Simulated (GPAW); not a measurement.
# Energy-loss spectra of InAs at finite momentum

Wanted: the plasmon energy of InAs and how it moves with q. The cell comes from an older database entry, whose edges can differ from later determinations, mostly by under a per cent.

Calculated with GPAW 26.7.0; DFT, LDA, plane-wave PAW (GPAW data sets), scalar-relativistic, RPA, finite momentum transfer.

The database entry behind the starting cell differs from later determinations by our own check (about 0.4 % short), so it need not match the best structure at ambient conditions.

## Step 1: The structure

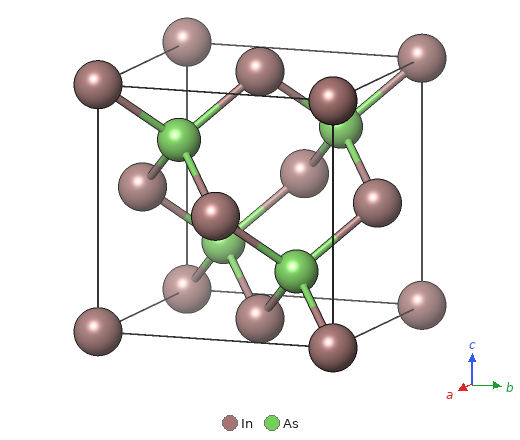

Start, viewed slightly off an axis; indium brown, arsenic green. This picture shows the conventional cell, with its axes. Bonds to atoms that aren't drawn are left out. Some periodic images of atoms are drawn too.

Structure file:

```xyz
2
Lattice="0.0000 3.0180 3.0180 3.0180 0.0000 3.0180 3.0180 3.0180 0.0000" Properties=species:S:1:pos:R:3 pbc="T T T"
In    0.0000    0.0000    0.0000
As    4.5270    4.5270    4.5270
```

## Step 2: Bands for the response

The response needs many more empty bands than the density does.

This step: DFT, LDA, plane-wave PAW (GPAW data sets), scalar-relativistic, bands at fixed density (GPAW 26.7.0).

The input, nscf.py:

```python
from ase.dft.bandgap import bandgap
from gpaw import GPAW, FermiDirac

calc = GPAW('gs.gpw').fixed_density(kpts={'size': (10, 10, 10), 'gamma': True}, nbands=56, convergence={'bands': 50},
                                    occupations=FermiDirac(0.05), txt='nscf.txt')
print('gap (eV)', bandgap(calc, output=None)[0])
print('direct gap (eV)', bandgap(calc, direct=True, output=None)[0])
print('top band over the Fermi level (eV)', min(calc.get_eigenvalues(kpt=k)[49] for k in range(len(calc.get_ibz_k_points()))) - calc.get_fermi_level())
calc.write('full.gpw', mode='all')
```

The run is started by

```sh
OMP_NUM_THREADS=1 python nscf.py
```

Numbers of over 12 decimals in the logs are rounded to 6 here.

The program printed:

```text
Diagonalizing LCAO Hamiltonian
Converting LCAO to pw mode
convergence criteria:
- Maximum integral of absolute [eigenst]ate change: 4e-08 eV^2 / valence electron
maximum number of iterations: 150

SCF iterations
|iter     |      energy | eigst |  dens |
|iter:   1||             | +3.89 |       |
|iter:   2||             | +2.59 |       |
|iter:   3||             | +1.54 |       |
[...]
|iter:  11||             | -6.03 |       |
|iter:  12||             | -6.72 |       |
|iter:  13||             | -7.41c|       |
SCF steps: 13
  __  _  _
 | _ |_)|_||  |
 |__||  | ||/\| - 26.7.0

Versions:
  Python: 3.12.14
  ASE:    3.29.0
  Numpy:  2.5.5
  Scipy:  1.18.1
  Libxc:  7.0.0

Input parameters:
  mode=PW(ecut=500.0),
  convergence={'bands': 50},
  gpts=array([24, 24, 24]),
  kpts=MonkhorstPack(size=(10, 10, 10), gamma=True),
  maxiter=150,
  nbands=56,
  occupations=Occupations(name='fermi-dirac', width=0.05, fixmagmom=False),
  parallel={},
  xc=XC(name='LDA')

--- standard output ---
gap (eV) 0.0
direct gap (eV) 0.0
top band over the Fermi level (eV) 37.542154
```

The job ended after 1.8 min (1 thread of Arm Neoverse V1, shared host; peak memory 0.22 GiB).

## Step 3: Loss at finite momentum

At finite momentum transfer the loss function −Im 1/ε shows plasmons and single-particle transitions.

This step: DFT, LDA, plane-wave PAW (GPAW data sets), scalar-relativistic, RPA, finite momentum transfer (GPAW 26.7.0).

The input, eels.py:

```python
import numpy as np
from gpaw.response.df import DielectricFunction

df = DielectricFunction('full.gpw', frequencies={'type': 'nonlinear', 'domega0': 0.03, 'omega2': 8},
                        ecut=50,
                        eta=0.15,
                        nbands=50,
                        txt='df.txt')
for i, q_c in enumerate([[0.1000000000, 0.0000000000, 0.0000000000], [0.2000000000, 0.0000000000, 0.0000000000], [0.3000000000, 0.0000000000, 0.0000000000], [0.4000000000, 0.0000000000, 0.0000000000]]):
    df.get_eels_spectrum(xc='RPA', q_c=np.array(q_c), filename=f'eels_{i}.csv')
```

The run is started by

```sh
OMP_NUM_THREADS=1 python eels.py
```

The program printed:

```text
Using integrator: PointIntegrator
NonLinearFrequencyDescriptor(from 0.000 to 58.501 eV, 485 points)
Nonperiodic BCs:  [False False False]
Using integrator: PointIntegrator
NonLinearFrequencyDescriptor(from 0.000 to 58.501 eV, 485 points)
Nonperiodic BCs:  [False False False]
Using integrator: PointIntegrator

Calculating chi0 body with:
    Ground state adapter containing:
    Number of spins: 1
    Number of kpoints: 1000
    Number of irreducible kpoints: 47
    Number of completely occupied states: 6
    Number of partially occupied states: 10

    Linear response parametrization:
    q_c: [0.1, 0.0, 0.0]
    Number of frequency points: 485
    Planewave cutoff: 50.0
    Number of bands: 50
    Number of planewaves: 55
    Broadening (eta): 0.15

Integrating chi0 body.

Symmetries of q_c:
    Direct symmetries (Uq -> q): 6
    Indirect symmetries (TUq -> q): 0
In total 6 allowed symmetries.

220 groups of equivalent kpoints. 78.0% reduction.

Integral kind: spectral function
```

The job ended after 1.9 min (1 thread; peak memory 0.3 GiB).

This step gave:

- centre of weight of the strongest loss peak in the window: 13.76 eV

The loss function −Im 1/ε(q,E) has structure finer than the step of the table below, so its rows give means over 5 eV, whole bins alone (the curve runs from 0 to 36 eV). Peaks (eV: height): q = 0.18 Å⁻¹ 14.3: 2.39; q = 0.36 Å⁻¹ 14.4: 2.28; q = 0.54 Å⁻¹ 14.6: 1.83; q = 0.72 Å⁻¹ 17.2: 1.45.

The momentum lies along (-0.58, 0.58, 0.58); sum at mesh points, not converged in k. Loss function −Im 1/ε(q,E) against energy loss; means over each step:

```csv
energy loss (eV),q = 0.18 Å⁻¹,q = 0.36 Å⁻¹,q = 0.54 Å⁻¹,q = 0.72 Å⁻¹
5,0.109,0.101,0.0902,0.0791
10,0.619,0.549,0.467,0.391
15,1.71,1.63,1.46,1.18
20,0.723,0.766,0.854,0.968
25,0.379,0.384,0.402,0.443
30,0.284,0.277,0.271,0.270
```

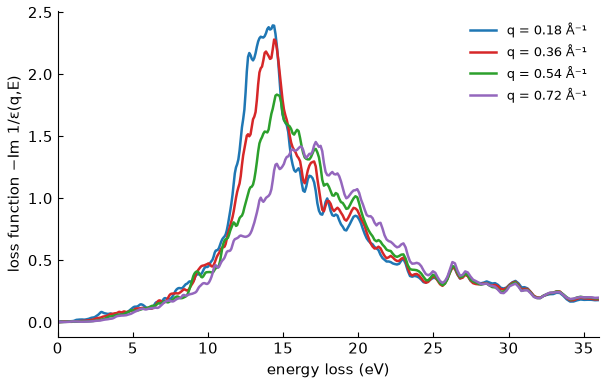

Loss function −Im 1/ε(q,E), plotted against energy loss.

## Step 4: What came out

```
centre of weight of the strongest loss peak in the window (loss at finite momentum, q = 0.18 per Å) : 13.8 eV
```

What this shows: At q = 0.18 Å⁻¹ the loss function has distinct maxima near 14.3 eV, 16.8 eV, 17.9 eV and 19.8 eV. Loss at finite momentum: the centre of weight of the main loss peak, taken over the points above half height, moves from 13.8 eV at q = 0.18 Å⁻¹ to 16.8 eV at 0.72 Å⁻¹. Heights and fine structure depend on the k-mesh and the broadening typed. The window ends at 36 eV, and stronger loss can lie above it. 

[Machine, clock and banner lines and Python warnings are left out of the logs.]

[Logs are printed without paths, hosts, clocks, repeated set-up lines and the standing remarks that a program may print on its own settings, such as how far it seeks lower states.]

[Hosts, paths, dates, database ids (printed as entryN), source tags and the programs' standing remarks are cut or masked in the printed files.]
